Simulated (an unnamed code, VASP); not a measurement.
# FeSi: VASP beside the unnamed code

Aim: how closely do two programs agree when they are given the same cell, functional and k mesh? The cell is taken from a series of VASP runs on this material, whose earlier steps may have relaxed, scaled or displaced it; both programs get it as it stands. Valence electrons are named where the data sets of a main pair hold unlike numbers.

Method: plane waves, with VASP 6.6.1 beside it; band structure at HSE06, in the unnamed code.

## Step 1: The structure

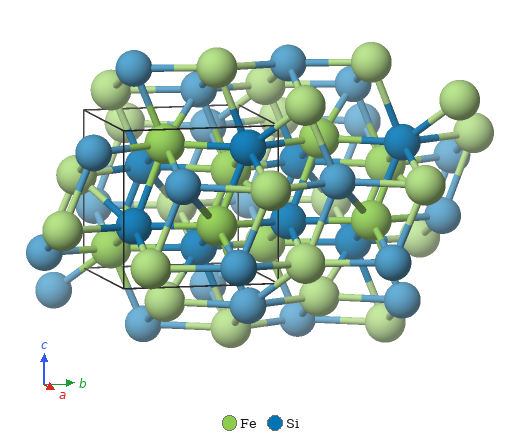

The starting structure, seen slightly off an axis (iron green, silicon blue). 1×2×1 cells are drawn. Some periodic images of atoms are drawn too.

Coordinates:

```cif
data_structure
_symmetry_space_group_name_H-M 'P2_13'
_symmetry_Int_Tables_number 198
_cell_length_a 4.4148
_cell_length_b 4.4148
_cell_length_c 4.4148
_cell_angle_alpha 90.000
_cell_angle_beta 90.000
_cell_angle_gamma 90.000
_cell_volume 86.05
loop_
_atom_site_label
_atom_site_type_symbol
_atom_site_symmetry_multiplicity
_atom_site_Wyckoff_symbol
_atom_site_fract_x
_atom_site_fract_y
_atom_site_fract_z
_atom_site_occupancy
Fe1 Fe 4 a 0.85989 0.64011 0.35989 1
Si1 Si 4 a 0.15517 0.34483 0.65517 1
```

## Step 2: unnamed code: band structure, HSE06

The unnamed code runs on its default PAW (the set named soft_2) files.

With cell and atoms fixed, the geometry can't cause a difference; cores, projectors, grids and the points listed under the comparison can.

input.yaml reads:

```yaml
crystal:
  lattice:
    - [4.4148076307, 0.0, 0.0]
    - [0.0, 4.4148076307, 0.0]
    - [0.0, 0.0, 4.4148076307]
  atoms:
    - { symbol: Fe, position: [0.8598900321, 0.6401099679, 0.3598900321], spin: 1.207 }
    - { symbol: Fe, position: [0.6401099679, 0.3598900321, 0.8598900321], spin: 1.207 }
    - { symbol: Fe, position: [0.3598900321, 0.8598900321, 0.6401099679], spin: 1.207 }
    - { symbol: Fe, position: [0.1401099679, 0.1401099679, 0.1401099679], spin: 1.207 }
    - { symbol: Si, position: [0.1551726265, 0.3448273735, 0.6551726265], spin: -0.087 }
    - { symbol: Si, position: [0.3448273735, 0.6551726265, 0.1551726265], spin: -0.087 }
    - { symbol: Si, position: [0.6551726265, 0.1551726265, 0.3448273735], spin: -0.087 }
    - { symbol: Si, position: [0.8448273735, 0.8448273735, 0.8448273735], spin: -0.087 }
hamiltonian:
  xc: { exchange: pbe, correlation: pbe, exx: { coeff: 0.25, omega: 0.2 } }
  pseudopotentials: { kind: paw }
magnetization:
  spin_polarized: true
kpoints:
  mp_grid: { grid: [3, 3, 3] }
  band_path:
    path:
      - [0.0, 0.0, 0.0]
      - [0.0, 0.3, 0.0]
      - [0.0, 0.5, 0.0]
      - [0.3, 0.5, 0.0]
      - [0.5, 0.5, 0.0]
      - [0.2, 0.2, 0.0]
      - [0.1, 0.1, 0.1]
      - [0.4, 0.4, 0.4]
      - [0.4, 0.5, 0.4]
      - [0.1, 0.5, 0.1]
      - [0.5, 0.5, 0.1]
      - [0.5, 0.5, 0.5]
    npoints: 1
scf:
  occupations: { method: gaussian, width: 0.05 }
  n_extra_bands: 14
output:
  forces: true
  stress: true
  eigenvalues: true
  write_density: true
  write_potential: true
  elf: true
  volumetric_format: npy
```

On the command line:

```bash
> dft run input.yaml --threads 4 --pin off --max-ram 9216MiB --backend cpu --events-out ev --progress --plain --runs-dir out
```

Numbers of over 12 decimals in the logs are rounded to 6 here.

The program printed:

```text
Warning: output.stress: scf.convergence.dr2_threshold = 1e-7 eV (the SCF's general default) is looser than the 8e-10 eV advised for a printed stress (1e-10 eV for each atom of the cell: 8). What an SCF threshold leaves in a stress goes as its square root, and in the free energy as the threshold itself, and one threshold admits the most on a small cell: [figures from the program's tests cut] Set scf.convergence.dr2_threshold to 8e-10 eV or tighter. The threshold is an SCF's pass mark: one that does not reach it within its budget of iterations ends unconverged, or closes short of it on a stop that the run arms, and scf.convergence.dr2_threshold's page says what that costs each kind of run
Warning: output.stress: scf.exx.energy_threshold = 1e-6 eV is looser than the 8e-8 eV advised for a stress under a hybrid functional (1e-8 eV for each atom of the cell: 8). Every SCF of the exchange loop can meet its threshold on dr2 while the loop round them stops early: no threshold on dr2 bounds what that leaves in the stress. Set scf.exx.energy_threshold to 8e-8 eV or tighter. The threshold is the loop's pass mark: a loop that does not reach it within its budget of cycles ends unconverged, and scf.exx.energy_threshold's page has the law
scf.n_extra_bands = 14 over 40 filled bands (N_el = 80.0): the run solves 54 bands
Engine: dft, aarch64-unknown-linux-gnu
Pseudopotentials: kind: paw
Pseudopotential: Fe, paw, valence charge 16, recommended cutoff 420 eV (normal), Fe.paw
Pseudopotential: Si, paw, valence charge 4, recommended cutoff 420 eV (normal), Si.paw
Functional definition: unnamed
  parameter a_1 = 0.25
  parameter omega_1 = 0.2/angstrom
  exchange = pbe_x + (-a_1)*pbe_x_sr(omega_1) + a_1*exact_x_sr(omega_1)
  correlation = pbe_c
Crystal: 8 atoms, lattice volume = 86.047 Å³
Basis set: ecut = 420 eV, 1743 PW (Γ), exchange–correlation on 60×60×60 points (8 copies of the dense FFT grid, shifted against one another)
Bands: 54, of which v1, the nominal top of the filled ones, is band 40 counted from 1 (39 counted from 0)
Symmetry: 12 space group operations
Space group: P213 (ITA 198), of the structure as read, at distance tolerance 4.4e-5 Å
Magnetic group: BNS 198.9 (UNI 1511), of the structure as read, at distance tolerance 4.4e-5 Å
k-points: 4 of 27 (time reversal used)
Non-local potential: Fe, projectors of the file, l = 0: 3, l = 1: 2, l = 2: 3, l = 3: 1
Non-local potential: Si, projectors of the file, l = 0: 2, l = 1: 2, l = 2: 2
PAW form: soft (Blöchl's): semilocal exchange-correlation on the pseudo side does not see the compensation charge
PAW frozen core: Fe, regenerated for the run's functional, and the local potential with it (the file was generated under x = pbe(κ = 0.804, μ = 0.219515), c = pbe(β = 0.066725))
PAW frozen core: Si, regenerated for the run's functional, and the local potential with it (the file was generated under x = pbe(κ = 0.804, μ = 0.219515), c = pbe(β = 0.066725))
PAW one-centre angular grid: Fe, 590 points (default); XC on 64 Gauss nodes
PAW one-centre angular grid: Si, 110 points (default); XC on 64 Gauss nodes
Initial density: superposition of atomic densities (chi_scale 0.1, normalization cell)
Starting moments: Σ|m| = 5.176 μB on 8 of 8 sites
Initial wavefunctions: pseudopotential atomic-orbital guess
Functional: x = pbe(κ = 0.804, μ = 0.219515), c = pbe(β = 0.066725), warm-up for x = pbe(κ = 0.804, μ = 0.219515) + 0.25 (exact − pbe) at short range (hse, ω = 0.2 Å⁻¹), c = pbe(β = 0.066725)
iter 1 solved again at ethr=4.42e-3 eV; its pass at ethr=1.00e-1 eV (dr2=3.54e0 eV) is discarded
SCF iter   1: F=—  HF=-20470.381928 eV  |F-HF|=—  |Δ(HF+E_count)|=         —  Δρ=3.58e-2 (↑2.99e-2 ↓3.58e-2)  dr2=3.52e0  dr2_m=2.96e-1  M=3.219 μB ∫|m|=3.848 μB  β_m=0.30  ethr=4.42e-3  ⟨swp⟩=3.0  Hψ=2183  notcnv=0
preconditioner: auto → none  [insulator: Δε(μ)=0.084 eV  Ē_g=7.780 eV  σ=0.050 eV  W_gap=0.68  n_scr=26 (ndim 8)  ℏωp=27.7 eV  f_vac=0.000  D(μ)=10.51/eV (n_scr^D=146)]
SCF iter   2: F=—  HF=-20469.657174 eV  |F-HF|=—  |Δ(HF+E_count)|=   7.25e-1  Δρ=4.39e-2 (↑4.39e-2 ↓2.80e-2)  dr2=2.42e0  dr2_m=1.08e-1  M=3.365 μB ∫|m|=4.005 μB  β_m=0.30  ethr=4.41e-3  ⟨swp⟩=3.4  Hψ=991  notcnv=0
SCF iter   3: F=—  HF=-20469.350949 eV  |F-HF|=—  |Δ(HF+E_count)|=   3.06e-1  Δρ=2.10e-2 (↑1.15e-2 ↓2.10e-2)  dr2=7.62e-1  dr2_m=8.95e-2  M=3.193 μB ∫|m|=3.858 μB  β_m=0.30  ethr=3.02e-3  ⟨swp⟩=3.0  Hψ=1000  notcnv=0
iter 4 solved again at ethr=2.22e-5 eV; its pass at ethr=9.52e-4 eV (dr2=1.78e-2 eV) is discarded
SCF iter   4: F=—  HF=-20469.118361 eV  |F-HF|=—  |Δ(HF+E_count)|=   2.33e-1  Δρ=7.45e-3 (↑7.45e-3 ↓6.73e-3)  dr2=2.06e-2  dr2_m=3.21e-2  M=3.255 μB ∫|m|=3.922 μB  β_m=0.30  ethr=2.22e-5  ⟨swp⟩=5.0  Hψ=2135  notcnv=0  defer=3
SCF iter   5: F=—  HF=-20469.116401 eV  |F-HF|=—  |Δ(HF+E_count)|=   1.96e-3  Δρ=6.52e-3 (↑6.52e-3 ↓5.88e-3)  dr2=1.26e-3  dr2_m=2.97e-2  M=3.168 μB ∫|m|=3.851 μB  β_m=0.30  ethr=2.22e-5  ⟨swp⟩=3.0  Hψ=1039  notcnv=0
SCF iter   6: F=—  HF=-20469.122695 eV  |F-HF|=—  |Δ(HF+E_count)|=   6.29e-3  Δρ=5.77e-3 (↑5.14e-3 ↓5.77e-3)  dr2=6.75e-4  dr2_m=2.31e-2  M=3.117 μB ∫|m|=3.804 μB  β_m=0.30  ethr=1.58e-6  ⟨swp⟩=3.5  Hψ=912  notcnv=0
[...]
SCF iter   4: F=—  HF=-20461.451938 eV  |F-HF|=—  |Δ(HF+E_count)|=   3.15e-8  Δρ=8.09e-6 (↑2.16e-6 ↓8.09e-6)  dr2=1.54e-8  dr2_m=1.86e-8  M=4.667 μB ∫|m|=7.476 μB  β_m=0.71  ethr=5.92e-11  ⟨swp⟩=4.0  Hψ=941  notcnv=0
SCF iter   5: F=—  HF=-20461.451938 eV  |F-HF|=—  |Δ(HF+E_count)|=   7.16e-8  Δρ=4.30e-6 (↑2.46e-6 ↓4.30e-6)  dr2=2.05e-8  dr2_m=4.76e-9  M=4.667 μB ∫|m|=7.476 μB  β_m=0.84  ethr=8.49e-12  ⟨swp⟩=4.6  Hψ=1238  notcnv=0
SCF iter   6: F=—  HF=-20461.451938 eV  |F-HF|=—  |Δ(HF+E_count)|=   2.82e-8  Δρ=1.72e-6 (↑1.72e-6 ↓1.28e-6)  dr2=4.31e-9  dr2_m=7.88e-10  M=4.667 μB ∫|m|=7.476 μB  β_m=0.92  ethr=8.49e-12  ⟨swp⟩=4.6  Hψ=1243  notcnv=0
SCF iter   7: F=—  HF=-20461.451938 eV  |F-HF|=—  |Δ(HF+E_count)|=   5.53e-9  Δρ=9.45e-7 (↑8.54e-7 ↓9.45e-7)  dr2=2.53e-9  dr2_m=8.26e-11  M=4.667 μB ∫|m|=7.476 μB  β_m=0.94  ethr=4.49e-12  ⟨swp⟩=4.5  Hψ=1088  notcnv=0
SCF iter   8: F=—  HF=-20461.451938 eV  |F-HF|=—  |Δ(HF+E_count)|=  4.33e-10  Δρ=4.64e-7 (↑4.21e-7 ↓4.64e-7)  dr2=5.42e-10  dr2_m=2.53e-11  M=4.667 μB ∫|m|=7.476 μB  β_m=0.97  ethr=2.99e-12  ⟨swp⟩=3.9  Hψ=778  notcnv=0
SCF iter   9: F=-20461.451938 eV  HF=-20461.451938 eV  |F-HF|=2.55e-11  |Δ(HF+E_count)|=  2.55e-10  Δρ=1.60e-7 (↑1.09e-7 ↓1.60e-7)  dr2=3.29e-11  dr2_m=8.40e-12  M=4.667 μB ∫|m|=7.476 μB  ethr=1.97e-12 (applied; sched 1.00e-12)  ⟨swp⟩=3.4  Hψ=847  notcnv=0
SCF 8 converged in 9 iterations: F = -20461.451938 eV  dr2 = 3.29e-11
  Residual-converged pass: ⟨swp⟩=3.2  Hψ=1059  notcnv=0  max |occ|·‖R‖ = 2.1e-7 eV (tolerance 2.7e-7 eV)  dr2=3.24e-11  dr2_m=8.99e-12  dr2_onsite=1.10e-11  max |Δocc| = 2.4e-13
hybrid outer 7: dexx = +3.397e-6 eV, tail = 1.10e-8 eV, magnetization grown 1.0150 times (not accepted), Δε = 6.58e-4 eV (about 4.51e-5 eV left of the loop's levels), ΔF = 4.04e-4 eV/Å (tail 2.09e-4)
Exchange kernel: α = 0.2500, screened, ω = 0.2000 Å⁻¹, Wigner–Seitz truncation, v(0) = 1076.5347 eV·Å³, q-mesh 3×3×3, nearest image of the exchange supercell L = 13.24 Å, pair-density grid 24×24×24, without the augmentation charges, whose exchange is taken in its separable form by FFT convolution over the k-point mesh (sized by the pseudopotential files, 30×30×30 at the most), smooth part of the exact exchange by density-matrix convolution
Frozen-core exchange: fock
SCF iter   1: F=—  HF=-20461.451938 eV  |F-HF|=—  |Δ(HF+E_count)|=         —  Δρ=4.98e-7 (↑2.48e-7 ↓4.98e-7)  dr2=1.20e-10  dr2_m=7.55e-11  M=4.667 μB ∫|m|=7.476 μB  β_m=0.30  ethr=4.10e-11  ⟨swp⟩=6.0  Hψ=1138  notcnv=0
SCF iter   2: F=-20461.451938 eV  HF=-20461.451938 eV  |F-HF|=3.64e-12  |Δ(HF+E_count)|=  1.09e-10  Δρ=3.76e-7 (↑1.74e-7 ↓3.76e-7)  dr2=4.08e-11  dr2_m=4.83e-11  M=4.667 μB ∫|m|=7.476 μB  ethr=1.66e-12 (applied; sched 1.00e-12)  ⟨swp⟩=2.0  Hψ=751  notcnv=0
SCF 9 converged in 2 iterations: F = -20461.451938 eV  dr2 = 4.08e-11
  Residual-converged pass: ⟨swp⟩=3.2  Hψ=1068  notcnv=0  max |occ|·‖R‖ = 2.2e-7 eV (tolerance 2.7e-7 eV)  dr2=4.88e-11  dr2_m=5.19e-11  dr2_onsite=2.42e-11  max |Δocc| = 2.1e-14
hybrid outer 8: dexx = +1.179e-10 eV, tail = 3.67e-10 eV, Δε = 1.00e-5 eV (about 6.15e-6 eV left of the loop's levels), ΔF = 1.09e-5 eV/Å (tail 1.52e-5)
NSCF: frozen V_eff on 12 k-points
this state was not tested for a lower state beside it, because the functional holds exact exchange (a hybrid, or Hartree-Fock), whose exchange loop this test does not read (fock_operator); the stability check (scf.self_checks: high) cannot read this state: a pseudopotential is PAW: the check reads norm-conserving sets alone
hybrid SCF converged: 8 outer / 62 inner (+100 warm-up), last move |dexx| = 1.18e-10 eV, tail = 3.67e-10 eV
Magnetization: 4.6671 μB (42.3336 up, 37.6664 down)
Absolute magnetization: 7.4772 μB (∫|ρ↑−ρ↓|, with the PAW one-centre terms)
Spin contamination: 0.5330 ħ² per cell (⟨S²⟩ above its minimum at these occupations)
Per-site moments (μB) at R_I (Å): [(1.499940, 0.931396), (1.499940, 0.931396), (1.499940, 0.931396), (1.499940, 0.931396), (-0.134198, 0.931396), (-0.134198, 0.931396), (-0.134198, 0.931396), (-0.134198, 0.931396)]
Free energy (F): -20461.451938 eV
Frozen-core exchange: fock
Harris-Foulkes:  -20461.451938 eV  (|F-HF|=3.64e-12)
Internal energy: -20461.451879 eV  (E = F + TS)
E sigma→0 (E₀):  -20461.451908 eV
Entropy (-TS):   -0.000060 eV (-0.007 meV/atom)
Fermi energy:    17.413741 eV
--- Per-component energies (eV) ---
  E_band       = -959.548410
  E_kinetic    = 1620.995136
  E_local      = -10409.691639  (includes V_loc(G=0)·N_el)
  E_nonlocal   = 959.817853
  E_hartree    = 4552.343368
  E_xc         = -572.404735
  E_vxc        = -654.518520  (∫ρ·V_xc dr)
  E_exx        = -319.183823  (= α·E_x^exact, valence–valence)
  E_paw        = -7332.383405  (= ΣΔE_a)
  E_vpaw       = -942.474652  (= ΣTr[D̂ρ^β])
  E_aug_tail   = 0.003668  (compensation charges beyond the density's cutoff)
  E_ewald      = -8959.896588
  E_core_change = -1.051714  (= ΣΔE_core)
  E_smearing   = -0.000060  (= −TS)
  E_closure    = -0.000001  (closes the sum)
  Σ components = -20461.451938   (vs F -20461.451938, Δ=3.64e-12)
--- Forces (eV/Å), atoms counted from 1 ---
  atom   1  Fe     0.15369962    -0.15369962     0.15369962
  atom   2  Fe    -0.15369962     0.15369962     0.15369962
  atom   3  Fe     0.15369962     0.15369962    -0.15369962
  atom   4  Fe    -0.15369962    -0.15369962    -0.15369962
  atom   5  Si    -0.00695602     0.00695602    -0.00695602
  atom   6  Si     0.00695602    -0.00695602    -0.00695602
  atom   7  Si    -0.00695602    -0.00695602     0.00695602
  atom   8  Si     0.00695602     0.00695602     0.00695602
  max |Σ_I F_I| component: 1.67e-16 eV/Å
--- Stress (GPa, compression-positive) ---
        2.606192      -0.000000       0.000000
       -0.000000       2.606192      -0.000000
        0.000000      -0.000000       2.606192
  P = ⅓ Tr σ = 2.6062 GPa (26.062 kbar)
--- Band table (eV; the first three rows and the last of 8) ---
  k-point 0 ↑: bands = [... 36 lower, 14.8278, 15.0960, 15.0960, 15.0960, 16.1382, 16.1382, 16.1382, 20.3235, ... 10 higher]
  k-point 1 ↑: bands = [... 36 lower, 14.6290, 14.6473, 15.0509, 15.0936, 15.7216, 15.8739, 17.8881, 18.6229, ... 10 higher]
  k-point 2 ↑: bands = [... 36 lower, 14.3678, 14.4932, 14.7691, 15.1126, 15.4341, 16.0482, 17.6720, 18.5297, ... 10 higher]
  k-point 3 ↓: bands = [... 36 lower, 16.7788, 17.2361, 17.5512, 17.8296, 19.4644, 19.5125, 20.0289, 20.2439, ... 10 higher]
```

Elapsed: 6.3 min, on 4 threads of Arm Neoverse N1, shared host; peak memory 0.84 GiB.

[end of part 1 of 2]

[Lines on the potential files, build, host, timing and source positions are cut from VASP's logs without a mark.]

[Logs are printed without paths, hosts, clocks, repeated set-up lines and the standing remarks that a program may print on its own settings, such as how far it seeks lower states.]

[Hosts, paths, dates, database ids (printed as entryN), source tags and the programs' standing remarks are cut or masked in the printed files.]
